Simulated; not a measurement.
Run report: EuGePd, single-point calculation (part 1 of 2)

EuGePd (P2₁/c, 12 atoms in the cell), computed with DFT, PBEsol, plane waves, PAW, Ueff = 4 eV on Eu f, spin-polarised.

The structure derives from an entry of the Crystallography Open Database. Figures and captions count atoms from 1; the log counts them from 0 in places.

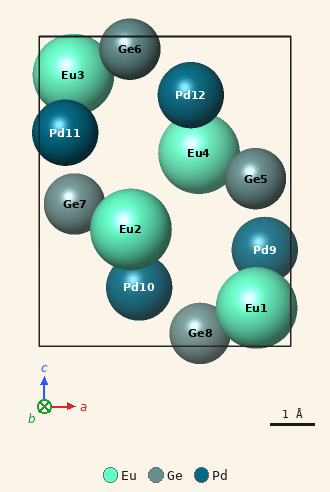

**Figure 1.** The structure (spheres-only view of the reduced cell, along the b axis; atoms are numbered from 1 in the order of the input). An atom can appear more than once, as a periodic image.

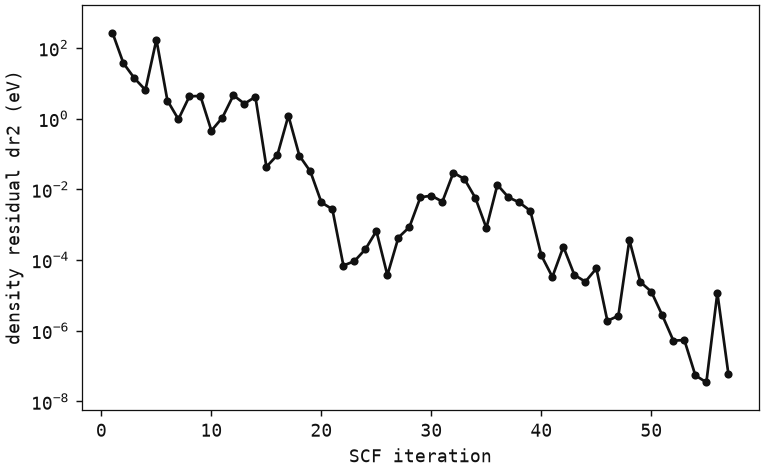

**Figure 2.** Convergence of the self-consistent field: density residual dr2 against the SCF iteration. The residual falls unevenly and jumps up by a factor of two or more 16 times on the way down.

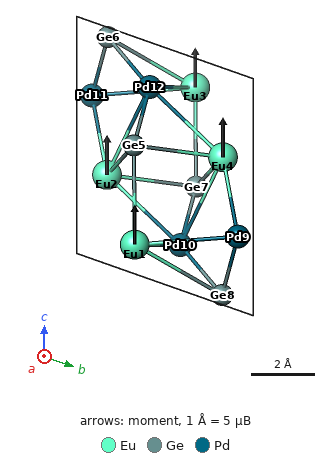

**Figure 3.** Magnetic moments of the sites as black arrows (ball-and-stick view of the reduced cell, along the a axis; atoms are numbered from 1 in the order of the input); small moments hardly show. The run is collinear, so the axis drawn is arbitrary. Site moments: all 4 Eu atoms (6.41 μB). They are counted near the atoms and needn't add up to the moment of the cell.

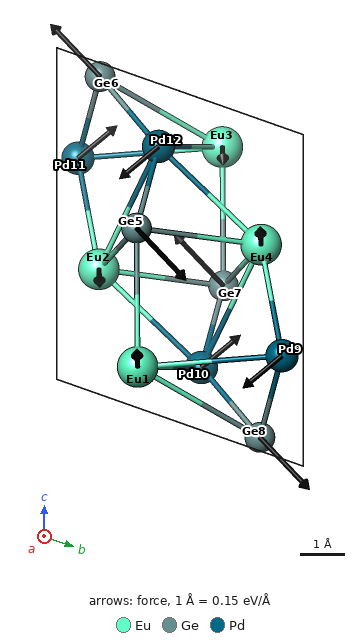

**Figure 4.** Forces on the atoms as black arrows (ball-and-stick view of the reduced cell, along the a axis; atoms are numbered from 1 in the order of the input). The largest act on all 4 Ge atoms (0.27 eV/Å); all 4 Pd atoms (0.18 eV/Å); all 4 Eu atoms (0.09 eV/Å). The geometry is not a stationary point of this energy.

The input that produced these results follows, with the program's output.

**Input file**
```yaml
crystal:
  lattice:
    - [5.9923396987, 0.0, 0.0549057756]
    - [0.0, 5.8089615239, 0.0]
    - [-3.5344808898, 0.0, 7.1265847669]
  atoms:
    - { symbol: Eu, position: [0.7948712597, 0.8644007617, 0.1233629982], spin: 7.38 }
    - { symbol: Eu, position: [0.2051287403, 0.3644007617, 0.3766370018], spin: 7.38 }
    - { symbol: Eu, position: [0.2051287403, 0.1355992383, 0.8766370018], spin: 7.38 }
    - { symbol: Eu, position: [0.7948712597, 0.6355992383, 0.6233629982], spin: 7.38 }
    - { symbol: Ge, position: [0.2170660985, 0.8602638407, 0.5408683121] }
    - { symbol: Ge, position: [0.7829339015, 0.3602638407, 0.9591316879] }
    - { symbol: Ge, position: [0.7829339015, 0.1397361593, 0.4591316879] }
    - { symbol: Ge, position: [0.2170660985, 0.6397361593, 0.0408683121] }
    - { symbol: Pd, position: [0.3974314794, 0.89723321, 0.310683819] }
    - { symbol: Pd, position: [0.6025685206, 0.39723321, 0.189316181] }
    - { symbol: Pd, position: [0.6025685206, 0.10276679, 0.689316181] }
    - { symbol: Pd, position: [0.3974314794, 0.60276679, 0.810683819] }
basis:
  ecutwfc: 420
kpoints:
  mp_grid: { grid: [6, 6, 6] }
hamiltonian:
  xc: pbesol
  hubbard: { sites: [{ species: Eu, l: f, u_eff: 4.0 }], double_counting: amf }
scf:
  occupations: { method: gaussian, width: 0.05 }
  lower_state_search: "off"
output:
  forces: true
  eigenvalues: true
  stress: true
magnetization:
  spin_polarized: true
```

Launched with:
```bash
dft run input.yaml --threads 8 --pin off --max-ram 14336MiB --backend cpu --events-out ev --progress --plain --runs-dir out
```

**The program's output**
```
Eu: projections on atomic orbitals take those of the free atom [Kr 4d10] 4f7 5s2 5p6 5d0 6s2, of charge +0.00 (hamiltonian.pseudopotentials.projection_atoms); the dataset's partial waves leave at most 1.0e-3 of an orbital's norm unspanned inside its sphere
Ge: projections on atomic orbitals take those of the free atom [Ar] 3d10 4s2 4p2, of charge +0.00 (hamiltonian.pseudopotentials.projection_atoms); the dataset's partial waves leave at most 1.2e-6 of an orbital's norm unspanned inside its sphere
Pd: projections on atomic orbitals take those of the free atom [Ar 3d10] 4s2 4p6 4d10, of charge +0.00 (hamiltonian.pseudopotentials.projection_atoms); the dataset's partial waves leave at most 1.0e-5 of an orbital's norm unspanned inside its sphere
Engine: dft, aarch64-unknown-linux-gnu
Pseudopotentials: kind: paw
Pseudopotential: Eu, paw, valence charge 17, recommended cutoff 420 eV (normal), Eu.paw
Pseudopotential: Ge, paw, valence charge 14, recommended cutoff 420 eV (normal), Ge.paw
Pseudopotential: Pd, paw, valence charge 18, recommended cutoff 420 eV (normal), Pd.paw
Functional definition: PBEsol
  exchange = pbesol_x
  correlation = pbesol_c
Crystal: 12 atoms, lattice volume = 249.199 Å³
Basis set: ecut = 420 eV, 4853 PW (Γ), exchange–correlation on 90×80×108 points (8 copies of the dense FFT grid, shifted against one another)
Bands: 136, of which v1, the nominal top of the filled ones, is band 98 counted from 1 (97 counted from 0)
Symmetry: 4 space group operations
Space group: P21/c (ITA 14), of the structure as read, at distance tolerance 6.3e-5 Å
Magnetic group: BNS 14.75 (UNI 82), of the structure as read, at distance tolerance 6.3e-5 Å
k-points: 80 of 216
Non-local potential: Eu, projectors of the file, l = 0: 3, l = 1: 2, l = 2: 2, l = 3: 3
Non-local potential: Ge, projectors of the file, l = 0: 2, l = 1: 2, l = 2: 3, l = 3: 1
Non-local potential: Pd, projectors of the file, l = 0: 2, l = 1: 2, l = 2: 2, l = 3: 1
PAW form: soft (Blöchl's): semilocal exchange-correlation on the pseudo side does not see the compensation charge
PAW frozen core: Eu, regenerated for the run's functional, and the local potential with it (the file was generated under x = pbe(κ = 0.804, μ = 0.2195149727645171), c = pbe(β = 0.06672455060314922))
PAW frozen core: Ge, regenerated for the run's functional, and the local potential with it (the file was generated under x = pbe(κ = 0.804, μ = 0.2195149727645171), c = pbe(β = 0.06672455060314922))
PAW frozen core: Pd, regenerated for the run's functional, and the local potential with it (the file was generated under x = pbe(κ = 0.804, μ = 0.2195149727645171), c = pbe(β = 0.06672455060314922))
PAW one-centre angular grid: Eu, 590 points (default); XC on 64 Gauss nodes
PAW one-centre angular grid: Ge, 590 points (default); XC on 64 Gauss nodes
PAW one-centre angular grid: Pd, 590 points (default); XC on 64 Gauss nodes
Initial density: superposition of atomic densities (chi_scale 0.1, normalization cell)
Starting moments: Σ|m| = 29.52 μB on 4 of 12 sites
Initial wavefunctions: pseudopotential atomic-orbital guess
Functional: x = pbesol(κ = 0.804, μ = 0.12345679012345678), c = pbesol(β = 0.046)
SCF iter   1: F=—  HF=-79322.767450 eV  |F-HF|=—  |Δ(HF+E_count)|=         —  Δρ=2.75e-1 (↑2.75e-1 ↓1.95e-1)  dr2=2.73e2  dr2_m=9.52e1  M=29.682 μB ∫|m|=31.136 μB  β_m=1.00  ethr=3.10e-3  ⟨swp⟩=5.6  Hψ=69542  notcnv=0  defer=513
preconditioner: auto → Kerker (q_TF=auto, 2.621 Å⁻¹)  [metal: Δε(μ)=0.007 eV  Ē_g=13.402 eV  σ=0.050 eV  W_gap=0.07  n_scr=78 (ndim 8)  ℏωp=29.4 eV  f_vac=0.000  D(μ)=10.66/eV (n_scr^D=94)]
spin=Collinear: Kerker preconditioning applied to the charge; magnetization (m = ρ↑ − ρ↓) channel mixes plain (no charge-response kernel on spin).
SCF iter   2: F=—  HF=-79284.607264 eV  |F-HF|=—  |Δ(HF+E_count)|=    3.82e1  Δρ=8.57e-2 (↑8.57e-2 ↓4.40e-2)  dr2=3.70e1  dr2_m=1.33e0  M=24.882 μB ∫|m|=25.601 μB  β_m=0.30  ethr=3.10e-3  ⟨swp⟩=4.3  Hψ=55944  notcnv=0  defer=2950
SCF iter   3: F=—  HF=-79298.525056 eV  |F-HF|=—  |Δ(HF+E_count)|=    1.39e1  Δρ=9.85e-2 (↑9.85e-2 ↓2.99e-2)  dr2=1.39e1  dr2_m=8.71e0  M=28.533 μB ∫|m|=29.209 μB  β_m=1.00  ethr=3.10e-3  ⟨swp⟩=4.1  Hψ=48856  notcnv=0  defer=2744
SCF iter   4: F=—  HF=-79300.694667 eV  |F-HF|=—  |Δ(HF+E_count)|=    2.17e0  Δρ=4.88e-2 (↑4.88e-2 ↓1.14e-2)  dr2=6.47e0  dr2_m=1.22e0  M=28.263 μB ∫|m|=28.711 μB  β_m=1.00  ethr=3.10e-3  ⟨swp⟩=2.8  Hψ=42989  notcnv=0  defer=2832
SCF iter   5: F=—  HF=-79309.777460 eV  |F-HF|=—  |Δ(HF+E_count)|=    9.08e0  Δρ=2.67e-1 (↑2.67e-1 ↓2.10e-2)  dr2=1.72e2  dr2_m=4.04e1  M=19.954 μB ∫|m|=20.389 μB  β_m=0.30  ethr=3.10e-3  ⟨swp⟩=5.6  Hψ=58256  notcnv=0  defer=2970
SCF iter   6: F=—  HF=-79305.809732 eV  |F-HF|=—  |Δ(HF+E_count)|=    3.97e0  Δρ=6.18e-2 (↑6.18e-2 ↓2.45e-2)  dr2=3.25e0  dr2_m=4.22e0  M=27.985 μB ∫|m|=28.330 μB  β_m=1.00  ethr=3.10e-3  ⟨swp⟩=5.6  Hψ=59171  notcnv=0  defer=2753
SCF iter   7: F=—  HF=-79305.714196 eV  |F-HF|=—  |Δ(HF+E_count)|=   9.55e-2  Δρ=1.93e-2 (↑1.93e-2 ↓3.04e-3)  dr2=9.58e-1  dr2_m=1.94e-1  M=27.720 μB ∫|m|=28.087 μB  β_m=1.00  ethr=1.66e-3  ⟨swp⟩=4.0  Hψ=31648  notcnv=0  defer=2956
SCF iter   8: F=—  HF=-79307.247880 eV  |F-HF|=—  |Δ(HF+E_count)|=    1.53e0  Δρ=4.33e-2 (↑4.33e-2 ↓3.97e-3)  dr2=4.27e0  dr2_m=1.12e0  M=26.194 μB ∫|m|=26.609 μB  β_m=0.30  ethr=4.89e-4  ⟨swp⟩=5.7  Hψ=39809  notcnv=0  defer=3029
Mixer restart at iter 8: flushing history
spin-set hold released at iteration 8 (site moments contracting): the magnetisation degrees of freedom join the quasi-Newton model from the next iteration; the mixer history was flushed
SCF iter   9: F=—  HF=-79308.349664 eV  |F-HF|=—  |Δ(HF+E_count)|=    1.10e0  Δρ=4.11e-2 (↑4.11e-2 ↓5.12e-3)  dr2=4.39e0  dr2_m=9.22e-1  M=28.162 μB ∫|m|=28.518 μB  β_m=0.21  ethr=4.89e-4  ⟨swp⟩=5.9  Hψ=51613  notcnv=0  defer=3002
SCF iter  10: F=—  HF=-79307.923082 eV  |F-HF|=—  |Δ(HF+E_count)|=   4.27e-1  Δρ=1.24e-2 (↑1.24e-2 ↓2.28e-3)  dr2=4.55e-1  dr2_m=7.64e-2  M=27.576 μB ∫|m|=27.939 μB  β_m=0.17  ethr=4.89e-4  ⟨swp⟩=4.6  Hψ=36257  notcnv=0  defer=2979
SCF iter  11: F=—  HF=-79308.141728 eV  |F-HF|=—  |Δ(HF+E_count)|=   2.19e-1  Δρ=2.23e-2 (↑2.23e-2 ↓2.38e-3)  dr2=1.07e0  dr2_m=3.14e-1  M=26.680 μB ∫|m|=27.060 μB  β_m=0.27  ethr=2.32e-4  ⟨swp⟩=4.8  Hψ=36696  notcnv=0  defer=3028
SCF iter  12: F=—  HF=-79308.652318 eV  |F-HF|=—  |Δ(HF+E_count)|=   5.11e-1  Δρ=4.37e-2 (↑4.37e-2 ↓4.27e-3)  dr2=4.58e0  dr2_m=1.13e0  M=25.926 μB ∫|m|=26.327 μB  β_m=0.13  ethr=2.32e-4  ⟨swp⟩=4.6  Hψ=31217  notcnv=0  defer=3024  recentre
SCF iter  13: F=—  HF=-79308.459217 eV  |F-HF|=—  |Δ(HF+E_count)|=   1.93e-1  Δρ=3.34e-2 (↑3.34e-2 ↓3.48e-3)  dr2=2.64e0  dr2_m=6.76e-1  M=26.182 μB ∫|m|=26.590 μB  β_m=0.29  ethr=2.32e-4  ⟨swp⟩=4.1  Hψ=27302  notcnv=0  defer=2982
SCF iter  14: F=—  HF=-79308.838714 eV  |F-HF|=—  |Δ(HF+E_count)|=   3.79e-1  Δρ=4.09e-2 (↑4.09e-2 ↓4.23e-3)  dr2=4.13e0  dr2_m=9.95e-1  M=25.830 μB ∫|m|=26.234 μB  β_m=0.71  ethr=2.32e-4  ⟨swp⟩=4.5  Hψ=34446  notcnv=0  defer=2957
SCF iter  15: F=—  HF=-79308.691166 eV  |F-HF|=—  |Δ(HF+E_count)|=   1.48e-1  Δρ=4.82e-3 (↑4.82e-3 ↓8.56e-4)  dr2=4.32e-2  dr2_m=1.53e-2  M=26.840 μB ∫|m|=27.194 μB  β_m=0.74  ethr=2.32e-4  ⟨swp⟩=5.2  Hψ=42560  notcnv=0  defer=3099
SCF iter  16: F=—  HF=-79308.745797 eV  |F-HF|=—  |Δ(HF+E_count)|=   5.46e-2  Δρ=6.67e-3 (↑6.67e-3 ↓5.61e-4)  dr2=9.33e-2  dr2_m=2.45e-2  M=27.015 μB ∫|m|=27.345 μB  β_m=0.52  ethr=2.21e-5  ⟨swp⟩=4.4  Hψ=44699  notcnv=0  defer=3021
SCF iter  17: F=—  HF=-79308.895377 eV  |F-HF|=—  |Δ(HF+E_count)|=   1.50e-1  Δρ=2.27e-2 (↑2.27e-2 ↓1.75e-3)  dr2=1.21e0  dr2_m=3.02e-1  M=25.980 μB ∫|m|=26.344 μB  β_m=0.31  ethr=2.21e-5  ⟨swp⟩=4.9  Hψ=45448  notcnv=0  defer=3032  recentre
SCF iter  18: F=—  HF=-79308.816150 eV  |F-HF|=—  |Δ(HF+E_count)|=   7.92e-2  Δρ=5.92e-3 (↑5.92e-3 ↓7.64e-4)  dr2=8.91e-2  dr2_m=1.72e-2  M=26.808 μB ∫|m|=27.152 μB  β_m=0.52  ethr=2.21e-5  ⟨swp⟩=4.5  Hψ=40696  notcnv=0  defer=3045
SCF iter  19: F=—  HF=-79308.854749 eV  |F-HF|=—  |Δ(HF+E_count)|=   3.86e-2  Δρ=4.21e-3 (↑4.21e-3 ↓7.32e-4)  dr2=3.19e-2  dr2_m=1.31e-2  M=26.203 μB ∫|m|=26.560 μB  β_m=0.76  ethr=2.21e-5  ⟨swp⟩=5.5  Hψ=50124  notcnv=0  defer=3127
SCF iter  20: F=—  HF=-79308.855753 eV  |F-HF|=—  |Δ(HF+E_count)|=   1.00e-3  Δρ=1.42e-3 (↑1.42e-3 ↓1.33e-4)  dr2=4.26e-3  dr2_m=1.16e-3  M=26.408 μB ∫|m|=26.776 μB  β_m=0.70  ethr=1.63e-5  ⟨swp⟩=3.5  Hψ=38961  notcnv=0  defer=2847
SCF iter  21: F=—  HF=-79308.856438 eV  |F-HF|=—  |Δ(HF+E_count)|=   6.85e-4  Δρ=1.14e-3 (↑1.14e-3 ↓7.18e-5)  dr2=2.72e-3  dr2_m=7.59e-4  M=26.380 μB ∫|m|=26.749 μB  β_m=0.85  ethr=2.17e-6  ⟨swp⟩=2.9  Hψ=25344  notcnv=0  defer=2836
SCF iter  22: F=—  HF=-79308.856941 eV  |F-HF|=—  |Δ(HF+E_count)|=   5.03e-4  Δρ=1.97e-4 (↑1.97e-4 ↓5.62e-5)  dr2=6.97e-5  dr2_m=2.18e-5  M=26.335 μB ∫|m|=26.704 μB  β_m=0.92  ethr=1.39e-6  ⟨swp⟩=3.0  Hψ=28570  notcnv=0  defer=2838
SCF iter  23: F=—  HF=-79308.857457 eV  |F-HF|=—  |Δ(HF+E_count)|=   5.16e-4  Δρ=1.84e-4 (↑1.84e-4 ↓3.33e-5)  dr2=9.24e-5  dr2_m=1.75e-5  M=26.322 μB ∫|m|=26.688 μB  β_m=0.96  ethr=3.56e-8  ⟨swp⟩=2.3  Hψ=36170  notcnv=0  defer=2825
SCF iter  24: F=—  HF=-79308.858275 eV  |F-HF|=—  |Δ(HF+E_count)|=   8.18e-4  Δρ=2.85e-4 (↑2.85e-4 ↓3.89e-5)  dr2=2.01e-4  dr2_m=4.63e-5  M=26.333 μB ∫|m|=26.699 μB  β_m=0.72  ethr=3.56e-8  ⟨swp⟩=2.6  Hψ=34685  notcnv=0  defer=2837
SCF iter  25: F=—  HF=-79308.858895 eV  |F-HF|=—  |Δ(HF+E_count)|=   6.20e-4  Δρ=5.07e-4 (↑5.07e-4 ↓8.60e-5)  dr2=6.60e-4  dr2_m=1.27e-4  M=26.316 μB ∫|m|=26.682 μB  β_m=0.27  ethr=3.56e-8  ⟨swp⟩=2.5  Hψ=37761  notcnv=0  defer=2831  recentre
SCF iter  26: F=—  HF=-79308.858738 eV  |F-HF|=—  |Δ(HF+E_count)|=   1.57e-4  Δρ=1.15e-4 (↑1.15e-4 ↓4.74e-5)  dr2=3.72e-5  dr2_m=6.55e-6  M=26.329 μB ∫|m|=26.694 μB  β_m=0.36  ethr=3.56e-8  ⟨swp⟩=2.2  Hψ=37952  notcnv=0  defer=2823
SCF iter  27: F=—  HF=-79308.859606 eV  |F-HF|=—  |Δ(HF+E_count)|=   8.68e-4  Δρ=4.09e-4 (↑4.09e-4 ↓5.41e-5)  dr2=4.31e-4  dr2_m=9.61e-5  M=26.320 μB ∫|m|=26.685 μB  β_m=0.49  ethr=1.90e-8  ⟨swp⟩=2.4  Hψ=34939  notcnv=0  defer=2829  recentre
SCF iter  28: F=—  HF=-79308.859836 eV  |F-HF|=—  |Δ(HF+E_count)|=   2.30e-4  Δρ=5.79e-4 (↑5.79e-4 ↓6.01e-5)  dr2=8.53e-4  dr2_m=1.90e-4  M=26.317 μB ∫|m|=26.681 μB  β_m=0.17  ethr=1.90e-8  ⟨swp⟩=2.1  Hψ=26520  notcnv=0  defer=2821
SCF iter  29: F=—  HF=-79308.860640 eV  |F-HF|=—  |Δ(HF+E_count)|=   8.04e-4  Δρ=1.52e-3 (↑1.52e-3 ↓2.15e-4)  dr2=5.93e-3  dr2_m=1.38e-3  M=26.293 μB ∫|m|=26.656 μB  β_m=0.12  ethr=1.90e-8  ⟨swp⟩=2.9  Hψ=39364  notcnv=0  defer=2829  recentre
SCF iter  30: F=—  HF=-79308.860507 eV  |F-HF|=—  |Δ(HF+E_count)|=   1.33e-4  Δρ=1.61e-3 (↑1.61e-3 ↓1.97e-4)  dr2=6.61e-3  dr2_m=1.51e-3  M=26.292 μB ∫|m|=26.656 μB  β_m=0.09  ethr=1.90e-8  ⟨swp⟩=2.1  Hψ=34976  notcnv=0  defer=2822
SCF iter  31: F=—  HF=-79308.860821 eV  |F-HF|=—  |Δ(HF+E_count)|=   3.14e-4  Δρ=1.34e-3 (↑1.34e-3 ↓1.30e-4)  dr2=4.47e-3  dr2_m=1.05e-3  M=26.297 μB ∫|m|=26.659 μB  β_m=0.15  ethr=1.90e-8  ⟨swp⟩=2.1  Hψ=33182  notcnv=0  defer=2821
SCF iter  32: F=—  HF=-79308.862308 eV  |F-HF|=—  |Δ(HF+E_count)|=   1.49e-3  Δρ=3.48e-3 (↑3.48e-3 ↓2.94e-4)  dr2=2.95e-2  dr2_m=7.06e-3  M=26.241 μB ∫|m|=26.596 μB  β_m=0.42  ethr=1.90e-8  ⟨swp⟩=3.1  Hψ=39820  notcnv=0  defer=2828  recentre
SCF iter  33: F=—  HF=-79308.861880 eV  |F-HF|=—  |Δ(HF+E_count)|=   4.29e-4  Δρ=2.83e-3 (↑2.83e-3 ↓2.47e-4)  dr2=1.96e-2  dr2_m=4.64e-3  M=26.256 μB ∫|m|=26.613 μB  β_m=0.29  ethr=1.90e-8  ⟨swp⟩=2.1  Hψ=34502  notcnv=0  defer=2822
SCF iter  34: F=—  HF=-79308.861143 eV  |F-HF|=—  |Δ(HF+E_count)|=   7.36e-4  Δρ=1.54e-3 (↑1.54e-3 ↓8.94e-5)  dr2=5.69e-3  dr2_m=1.35e-3  M=26.276 μB ∫|m|=26.629 μB  β_m=0.18  ethr=1.90e-8  ⟨swp⟩=3.6  Hψ=48459  notcnv=0  defer=2843
SCF iter  35: F=—  HF=-79308.861168 eV  |F-HF|=—  |Δ(HF+E_count)|=   2.53e-5  Δρ=5.77e-4 (↑5.77e-4 ↓3.35e-5)  dr2=8.02e-4  dr2_m=1.89e-4  M=26.308 μB ∫|m|=26.665 μB  β_m=0.68  ethr=1.90e-8  ⟨swp⟩=2.6  Hψ=37174  notcnv=0  defer=2823
SCF iter  36: F=—  HF=-79308.861637 eV  |F-HF|=—  |Δ(HF+E_count)|=   4.68e-4  Δρ=2.36e-3 (↑2.36e-3 ↓2.45e-4)  dr2=1.34e-2  dr2_m=3.25e-3  M=26.393 μB ∫|m|=26.749 μB  β_m=0.72  ethr=1.90e-8  ⟨swp⟩=2.3  Hψ=33755  notcnv=0  defer=2821  recentre
SCF iter  37: F=—  HF=-79308.861608 eV  |F-HF|=—  |Δ(HF+E_count)|=   2.83e-5  Δρ=1.53e-3 (↑1.53e-3 ↓2.01e-4)  dr2=5.95e-3  dr2_m=1.39e-3  M=26.373 μB ∫|m|=26.727 μB  β_m=0.86  ethr=1.90e-8  ⟨swp⟩=2.7  Hψ=37364  notcnv=0  defer=2822
SCF iter  38: F=—  HF=-79308.861364 eV  |F-HF|=—  |Δ(HF+E_count)|=   2.44e-4  Δρ=1.32e-3 (↑1.32e-3 ↓1.13e-4)  dr2=4.24e-3  dr2_m=1.02e-3  M=26.374 μB ∫|m|=26.732 μB  β_m=0.05  ethr=1.90e-8  ⟨swp⟩=2.6  Hψ=38993  notcnv=0  defer=2820
SCF iter  39: F=—  HF=-79308.861322 eV  |F-HF|=—  |Δ(HF+E_count)|=   4.21e-5  Δρ=9.97e-4 (↑9.97e-4 ↓1.01e-4)  dr2=2.45e-3  dr2_m=5.79e-4  M=26.364 μB ∫|m|=26.722 μB  β_m=0.29  ethr=1.90e-8  ⟨swp⟩=2.1  Hψ=32676  notcnv=0  defer=2821
SCF iter  40: F=—  HF=-79308.861418 eV  |F-HF|=—  |Δ(HF+E_count)|=   9.62e-5  Δρ=2.36e-4 (↑2.36e-4 ↓4.36e-5)  dr2=1.34e-4  dr2_m=3.49e-5  M=26.334 μB ∫|m|=26.690 μB  β_m=0.39  ethr=1.90e-8  ⟨swp⟩=2.5  Hψ=35444  notcnv=0  defer=2820
SCF iter  41: F=—  HF=-79308.861433 eV  |F-HF|=—  |Δ(HF+E_count)|=   1.42e-5  Δρ=1.21e-4 (↑1.21e-4 ↓3.11e-5)  dr2=3.32e-5  dr2_m=9.68e-6  M=26.338 μB ∫|m|=26.695 μB  β_m=0.70  ethr=1.90e-8  ⟨swp⟩=2.1  Hψ=27045  notcnv=0  defer=2817
```

The run behind this (12 atoms in its input) needed 4.8 min of wall time on 8 threads of Arm Neoverse V1, with a peak memory of 5.1 GiB. The host was shared, so the time is rough. The program was a development build.
